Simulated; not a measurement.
# Ta$_{4}$Si: geometry relaxation (part 1 of 2)

The run: geometry relaxation of Ta$_{4}$Si (slab, 5 atoms in the cell). Method and program: DFT PBE, scalar-relativistic, plane waves, PAW, PAW set soft_1, no spin polarisation.

The structure derives from an entry of the Crystallography Open Database. The input holds or restrains some coordinates. Forces given for the steps count only the free coordinates. Figures and captions count atoms from 1; the log counts them from 0 in places.

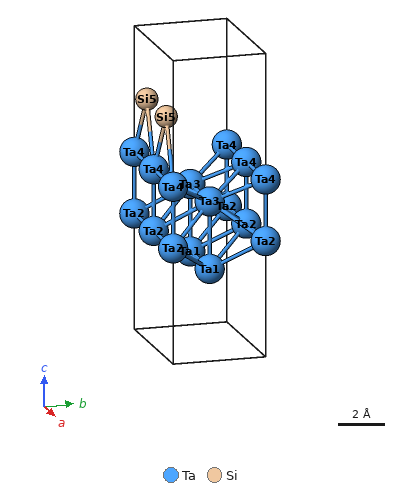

**Figure 1.** The starting structure (ball-and-stick view of the 2 × 1 repeat of the cell, with the vacuum cut short, seen slightly off an axis; atoms are numbered from 1 in the order of the input). An atom can appear more than once, as a periodic image.

### Input
```yaml
crystal:
  lattice:
    - [2.986180352, 0.0, 0.0]
    - [0.0, 4.2230967535, 0.0]
    - [0.0, 0.0, 19.7920392286]
  atoms:
    - { symbol: Ta, position: [0.5, 0.5, 0.2021014588] }
    - { symbol: Ta, position: [0.0, 0.0, 0.2775403844] }
    - { symbol: Ta, position: [0.5, 0.5, 0.3568510217] }
    - { symbol: Ta, position: [0.0, 0.0, 0.4189583061] }
    - { symbol: Si, position: [0.1666666667, 0.1, 0.5448527964] }
basis:
  ecutwfc: 420
kpoints:
  mp_grid: { grid: [9, 6, 1] }
hamiltonian:
  xc: pbe
  pseudopotentials: { kind: paw, paw: { folder: soft_1 } }
scf:
  occupations: { method: gaussian, width: 0.1 }
output:
  forces: true
  eigenvalues: true
  write_density: true
  write_potential: true
  elf: true
  volumetric_format: npy
relax:
  adjacent_minimum: "off"
  f_tol: 0.025
  max_steps: 16
  constraints: [{ sites: [0, 1, 2, 3] }, { sites: [4], fix: xy }]
efield:
  axis: 3
  dipole_correction: true
  ramp_width: 0.04
```

Launch command:
```bash
dft run input.yaml --threads 2 --pin off --max-ram 6144MiB --backend cpu --events-out ev --progress --plain --runs-dir out
```

### What the program printed
```
Engine: dft, x86_64-unknown-linux-gnu
Pseudopotentials: kind: paw
Pseudopotential: Ta, paw, valence charge 13, recommended cutoff 420 eV (normal), [file]
Pseudopotential: Si, paw, valence charge 4, recommended cutoff 420 eV (normal), [file]
Functional definition: PBE
  parameter kappa = 0.804
  parameter beta = 0.06672455060314922
  exchange = pbe_x(kappa = kappa, mu = beta*pi^2/3)
  correlation = pbe_c(beta = beta)
Crystal: 5 atoms, lattice volume = 249.596 Å³
Basis set: ecut = 420 eV, 4845 PW (Γ), exchange–correlation on 40×60×270 points (8 copies of the dense FFT grid, shifted against one another)
Bands: 34, of which v1, the nominal top of the filled ones, is band 28 counted from 1 (27 counted from 0)
Symmetry: 1 space group operations
Space group: P1 (ITA 1), of the structure as read, at distance tolerance 6.3e-5 Å
k-points: 28 of 54 (time reversal used)
Non-local potential: Ta, projectors of the file, l = 0: 3, l = 1: 2, l = 2: 2, l = 3: 1
Non-local potential: Si, projectors of the file, l = 0: 2, l = 1: 2, l = 2: 1
PAW form: soft (Blöchl's): semilocal exchange-correlation on the pseudo side does not see the compensation charge
PAW one-centre angular grid: Ta, 590 points (default); XC on 64 Gauss nodes
PAW one-centre angular grid: Si, 110 points (default); XC on 64 Gauss nodes
Initial density: superposition of atomic densities (neutral atoms: chi_scale 0, normalization atom)
Initial wavefunctions: pseudopotential atomic-orbital guess
Functional: x = pbe(κ = 0.804, μ = 0.2195149727645171), c = pbe(β = 0.06672455060314922)
SCF iter   1: F=—  HF=-40366.345189 eV  |F-HF|=—  |Δ(HF+E_count)|=         —  Δρ=3.95e-2  dr2=4.47e1  ethr=3.10e-3  p=-0.000 e·Å  D=-1.07e-7 V/Å  ΔV_dip=0.00 eV  dr2_dipole=8.48e-3  V_vac-E_F(+/−)=6.86/6.86 eV  ⟨swp⟩=8.9  Hψ=4801  notcnv=0
efield: sawtooth ramp at fractional position 0.8535 (placed from the atoms, in the widest stretch of the axis that holds none; the zero of the levels goes with the place), width 0.0400; the density the first Hamiltonian is built on has a dipole p = -0.000 e·Å; the dipole correction subtracts the counter field D = -1.07e-7 V/Å, which shifts the + side's vacuum level by +0.00 eV against the − side's; the planar-averaged density in the ramp window peaks in size at 2.5e-6 e/Å³
preconditioner: auto → LDOS  [metal: Δε(μ)=0.009 eV  Ē_g=3.867 eV  σ=0.100 eV  W_gap=0.05  n_scr=32 (ndim 8)  ℏωp=11.5 eV  f_vac=0.470  D(μ)=6.83/eV (n_scr^D=46)  β→1.0]
SCF iter   2: F=—  HF=-40366.156602 eV  |F-HF|=—  |Δ(HF+E_count)|=   1.89e-1  Δρ=4.35e-2  dr2=7.16e1  ethr=3.10e-3  p=-0.400 e·Å  D=-2.90e-1 V/Å  ΔV_dip=5.74 eV  dr2_dipole=3.76e1  V_vac-E_F(+/−)=6.05/0.31 eV  ⟨swp⟩=7.2  Hψ=3197  notcnv=0  defer=20  recentre
SCF iter   3: F=—  HF=-40363.586006 eV  |F-HF|=—  |Δ(HF+E_count)|=    2.57e0  Δρ=1.82e-2  dr2=1.15e1  ethr=3.10e-3  p=0.038 e·Å  D=2.72e-2 V/Å  ΔV_dip=-0.54 eV  dr2_dipole=4.68e0  V_vac-E_F(+/−)=5.45/5.99 eV  ⟨swp⟩=5.9  Hψ=2785  notcnv=0  defer=18
SCF iter   4: F=—  HF=-40362.977973 eV  |F-HF|=—  |Δ(HF+E_count)|=   6.08e-1  Δρ=5.90e-3  dr2=1.04e0  ethr=3.10e-3  p=-0.028 e·Å  D=-2.06e-2 V/Å  ΔV_dip=0.41 eV  dr2_dipole=4.94e-1  V_vac-E_F(+/−)=5.29/4.88 eV  ⟨swp⟩=3.7  Hψ=1522  notcnv=0  defer=17
SCF iter   5: F=—  HF=-40362.930948 eV  |F-HF|=—  |Δ(HF+E_count)|=   4.70e-2  Δρ=3.06e-3  dr2=1.37e-1  ethr=1.86e-3  p=-0.080 e·Å  D=-5.82e-2 V/Å  ΔV_dip=1.15 eV  dr2_dipole=3.76e-2  V_vac-E_F(+/−)=5.22/4.07 eV  ⟨swp⟩=2.5  Hψ=1203  notcnv=0  defer=16
SCF iter   6: F=—  HF=-40362.929497 eV  |F-HF|=—  |Δ(HF+E_count)|=   1.45e-3  Δρ=9.50e-4  dr2=1.09e-2  ethr=2.44e-4  p=-0.084 e·Å  D=-6.09e-2 V/Å  ΔV_dip=1.21 eV  dr2_dipole=8.13e-3  V_vac-E_F(+/−)=5.14/3.94 eV  ⟨swp⟩=2.2  Hψ=1196  notcnv=0  defer=17
SCF iter   7: F=—  HF=-40362.929012 eV  |F-HF|=—  |Δ(HF+E_count)|=   4.85e-4  Δρ=4.32e-4  dr2=6.44e-3  ethr=1.94e-5  p=-0.090 e·Å  D=-6.55e-2 V/Å  ΔV_dip=1.30 eV  dr2_dipole=4.46e-3  V_vac-E_F(+/−)=5.14/3.84 eV  ⟨swp⟩=2.1  Hψ=1294  notcnv=0  defer=17
SCF iter   8: F=—  HF=-40362.928783 eV  |F-HF|=—  |Δ(HF+E_count)|=   2.29e-4  Δρ=1.30e-4  dr2=3.34e-4  ethr=1.15e-5  p=-0.095 e·Å  D=-6.91e-2 V/Å  ΔV_dip=1.37 eV  dr2_dipole=1.45e-4  V_vac-E_F(+/−)=5.13/3.77 eV  ⟨swp⟩=1.5  Hψ=952  notcnv=0  defer=17
SCF iter   9: F=-40362.928774 eV  HF=-40362.928781 eV  |F-HF|=6.72e-6  |Δ(HF+E_count)|=   1.75e-6  Δρ=3.70e-5  dr2=1.08e-5  ethr=2.79e-8  p=-0.097 e·Å  D=-7.03e-2 V/Å  ΔV_dip=1.39 eV  dr2_dipole=1.08e-6  V_vac-E_F(+/−)=5.13/3.74 eV  ⟨swp⟩=23.8  Hψ=11106  notcnv=0
WARN: efield: at this solve's end the planar-averaged density reaches 1.14e-5 e/Å³ inside the ramp window [0.8030, 0.9440] (bound 1e-5 e/Å³); the window's nearer edge stands 5.11 Å from this solve's nearest atom along the axis. Its work functions, free energy, forces, stress, dipole, levels and responses can be off, and this figure does not tell by how much. A short vacuum, a low `basis.ecutwfc` or `basis.ecutrho_ratio` and negative occupations (`scf.occupations.method`) can put density there. See the manual's quickstart, § The vacuum guard
SCF 1 converged in 9 iterations: F = -40362.928774 eV  dr2 = 1.08e-5
  greatest PAW one-centre occupation: 0.999 electrons in one spin orbital (limit 2), on the Ta atom at site 1 (counted from 0), in its partial waves of l = 0
relax step   1: F+E_penalty+E_count = -40362.92877445 eV  Δ(F+E_penalty+E_count) = +0.000e0 eV  max|allowed force component| = 2.265e-1 eV/Å  Δτ_max = 0.0000 Å  (9 SCF iters, dr2 threshold 1.56e-5 eV, accepted)
Initial density: handed on by an earlier stage of this run
Initial wavefunctions: those handed on with the density
iter 1 solved again at ethr=7.26e-5 eV; its pass at ethr=3.10e-3 eV (dr2=4.07e-2 eV) is discarded
SCF iter   1: F=—  HF=-40362.935119 eV  |F-HF|=—  |Δ(HF+E_count)|=         —  Δρ=1.42e-3  dr2=4.28e-2  ethr=7.26e-5  p=-0.097 e·Å  D=-7.03e-2 V/Å  ΔV_dip=1.39 eV  dr2_dipole=1.63e-2  V_vac-E_F(+/−)=5.14/3.75 eV  ⟨swp⟩=1.2  Hψ=2680  notcnv=0  defer=14
efield: sawtooth ramp at fractional position 0.8535 (handed on by an earlier solve), width 0.0400; the density the first Hamiltonian is built on has a dipole p = -0.097 e·Å; the dipole correction subtracts the counter field D = -7.03e-2 V/Å, which shifts the + side's vacuum level by +1.39 eV against the − side's; the planar-averaged density in the ramp window peaks in size at 1.2e-5 e/Å³
preconditioner: auto → LDOS  [metal: Δε(μ)=0.003 eV  Ē_g=3.442 eV  σ=0.100 eV  W_gap=0.02  n_scr=32 (ndim 8)  ℏωp=11.5 eV  f_vac=0.478  D(μ)=8.98/eV (n_scr^D=60)  β→1.0]
SCF iter   2: F=—  HF=-40362.933038 eV  |F-HF|=—  |Δ(HF+E_count)|=   2.08e-3  Δρ=5.97e-4  dr2=1.33e-3  ethr=7.26e-5  p=-0.098 e·Å  D=-7.09e-2 V/Å  ΔV_dip=1.40 eV  dr2_dipole=1.41e-4  V_vac-E_F(+/−)=5.14/3.73 eV  ⟨swp⟩=1.9  Hψ=1015  notcnv=0  defer=14
SCF iter   3: F=—  HF=-40362.933024 eV  |F-HF|=—  |Δ(HF+E_count)|=   1.40e-5  Δρ=3.14e-4  dr2=1.28e-3  ethr=2.37e-6  p=-0.098 e·Å  D=-7.12e-2 V/Å  ΔV_dip=1.41 eV  dr2_dipole=2.73e-4  V_vac-E_F(+/−)=5.14/3.73 eV  ⟨swp⟩=3.0  Hψ=1754  notcnv=0  defer=14
SCF iter   4: F=—  HF=-40362.932899 eV  |F-HF|=—  |Δ(HF+E_count)|=   1.25e-4  Δρ=7.26e-5  dr2=3.12e-5  ethr=2.29e-6  p=-0.098 e·Å  D=-7.11e-2 V/Å  ΔV_dip=1.41 eV  dr2_dipole=9.33e-7  V_vac-E_F(+/−)=5.14/3.73 eV  ⟨swp⟩=2.0  Hψ=1293  notcnv=0  defer=14
SCF iter   5: F=-40362.932895 eV  HF=-40362.932895 eV  |F-HF|=2.52e-7  |Δ(HF+E_count)|=   3.97e-6  Δρ=2.02e-5  dr2=1.55e-6  ethr=5.73e-9  p=-0.098 e·Å  D=-7.11e-2 V/Å  ΔV_dip=1.41 eV  dr2_dipole=9.87e-9  V_vac-E_F(+/−)=5.14/3.73 eV  ⟨swp⟩=19.6  Hψ=10334  notcnv=0
WARN: efield: at this solve's end the planar-averaged density reaches 1.13e-5 e/Å³ inside the ramp window [0.8030, 0.9440] (bound 1e-5 e/Å³); the window's nearer edge stands 5.11 Å from this solve's nearest atom along the axis. Its work functions, free energy, forces, stress, dipole, levels and responses can be off, and this figure does not tell by how much. A short vacuum, a low `basis.ecutwfc` or `basis.ecutrho_ratio` and negative occupations (`scf.occupations.method`) can put density there. See the manual's quickstart, § The vacuum guard
SCF 2 converged in 5 iterations: F = -40362.932895 eV  dr2 = 1.55e-6
  Residual-converged pass: ⟨swp⟩=1.0  Hψ=1064  notcnv=0  max |occ|·‖R‖ = 7.1e-9 eV (tolerance 1.0e-8 eV)  dr2=1.55e-6  dr2_onsite=1.19e-8  max |Δocc| = 6.1e-10
relax step   2: F+E_penalty+E_count = -40362.93289489 eV  Δ(F+E_penalty+E_count) = -4.120e-3 eV  max|allowed force component| = 5.374e-2 eV/Å  Δτ_max = 0.0457 Å  (5 SCF iters, dr2 threshold 3.21e-6 eV, accepted)
SCF iter   1: F=—  HF=-40362.933173 eV  |F-HF|=—  |Δ(HF+E_count)|=         —  Δρ=2.65e-4  dr2=1.46e-3  ethr=2.58e-5  p=-0.098 e·Å  D=-7.11e-2 V/Å  ΔV_dip=1.41 eV  dr2_dipole=5.69e-4  V_vac-E_F(+/−)=5.13/3.73 eV  ⟨swp⟩=1.4  Hψ=1419  notcnv=0
efield: sawtooth ramp at fractional position 0.8535 (handed on by an earlier solve), width 0.0400; the density the first Hamiltonian is built on has a dipole p = -0.098 e·Å; the dipole correction subtracts the counter field D = -7.11e-2 V/Å, which shifts the + side's vacuum level by +1.41 eV against the − side's; the planar-averaged density in the ramp window peaks in size at 1.1e-5 e/Å³
preconditioner: auto → LDOS  [metal: Δε(μ)=0.007 eV  Ē_g=3.438 eV  σ=0.100 eV  W_gap=0.04  n_scr=32 (ndim 8)  ℏωp=11.5 eV  f_vac=0.478  D(μ)=8.97/eV (n_scr^D=60)  β→1.0]
SCF iter   2: F=—  HF=-40362.933113 eV  |F-HF|=—  |Δ(HF+E_count)|=   6.04e-5  Δρ=1.09e-4  dr2=4.12e-5  ethr=2.61e-6  p=-0.098 e·Å  D=-7.10e-2 V/Å  ΔV_dip=1.40 eV  dr2_dipole=2.93e-6  V_vac-E_F(+/−)=5.13/3.73 eV  ⟨swp⟩=1.4  Hψ=1192  notcnv=0
SCF iter   3: F=—  HF=-40362.933121 eV  |F-HF|=—  |Δ(HF+E_count)|=   8.53e-6  Δρ=5.47e-5  dr2=3.99e-5  ethr=7.35e-8  p=-0.098 e·Å  D=-7.10e-2 V/Å  ΔV_dip=1.40 eV  dr2_dipole=9.04e-6  V_vac-E_F(+/−)=5.13/3.73 eV  ⟨swp⟩=3.0  Hψ=1920  notcnv=0
SCF iter   4: F=—  HF=-40362.933118 eV  |F-HF|=—  |Δ(HF+E_count)|=   3.48e-6  Δρ=1.25e-5  dr2=9.07e-7  ethr=7.13e-8  p=-0.098 e·Å  D=-7.10e-2 V/Å  ΔV_dip=1.41 eV  dr2_dipole=5.66e-8  V_vac-E_F(+/−)=5.13/3.73 eV  ⟨swp⟩=2.0  Hψ=1285  notcnv=0
SCF iter   5: F=-40362.933118 eV  HF=-40362.933118 eV  |F-HF|=6.45e-9  |Δ(HF+E_count)|=   2.42e-8  Δρ=3.33e-6  dr2=4.13e-8  ethr=1.79e-10  p=-0.098 e·Å  D=-7.10e-2 V/Å  ΔV_dip=1.41 eV  dr2_dipole=2.77e-10  V_vac-E_F(+/−)=5.13/3.73 eV  ⟨swp⟩=15.6  Hψ=8361  notcnv=0
WARN: efield: at this solve's end the planar-averaged density reaches 1.14e-5 e/Å³ inside the ramp window [0.8030, 0.9440] (bound 1e-5 e/Å³); the window's nearer edge stands 5.11 Å from this solve's nearest atom along the axis. Its work functions, free energy, forces, stress, dipole, levels and responses can be off, and this figure does not tell by how much. A short vacuum, a low `basis.ecutwfc` or `basis.ecutrho_ratio` and negative occupations (`scf.occupations.method`) can put density there. See the manual's quickstart, § The vacuum guard
SCF 3 converged in 5 iterations: F = -40362.933118 eV  dr2 = 4.13e-8
relax step   3: F+E_penalty+E_count = -40362.93311784 eV  Δ(F+E_penalty+E_count) = -2.229e-4 eV  max|allowed force component| = 8.611e-4 eV/Å  Δτ_max = 0.0084 Å  (5 SCF iters, accepted)
```

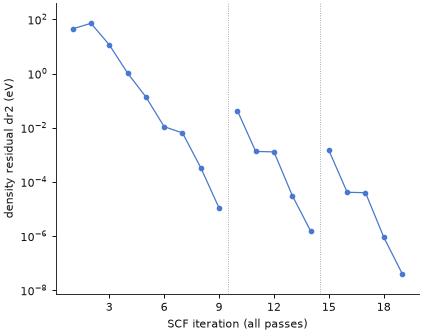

**Figure 2.** Convergence of the self-consistent field: density residual dr2 against the SCF iteration. The dotted lines part the SCF passes of the relaxation: geometry steps, rejected trials and re-solves on a re-selected basis. The passes take 9, 5 and 5 iterations.

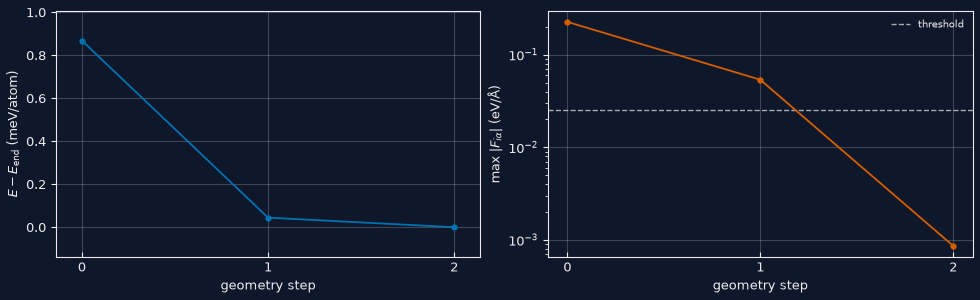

**Figure 3.** Progress of the restrained relaxation, step by step (the first geometry is step 0 here and step 1 in the log).

Time and hardware: the PBE relaxation behind this (5 atoms in its input) needed 18 s of wall time on 2 threads of Intel Xeon 6975P-C (Granite Rapids), with a peak memory of 0.59 GiB. The host was shared with other jobs. The program was a development build.
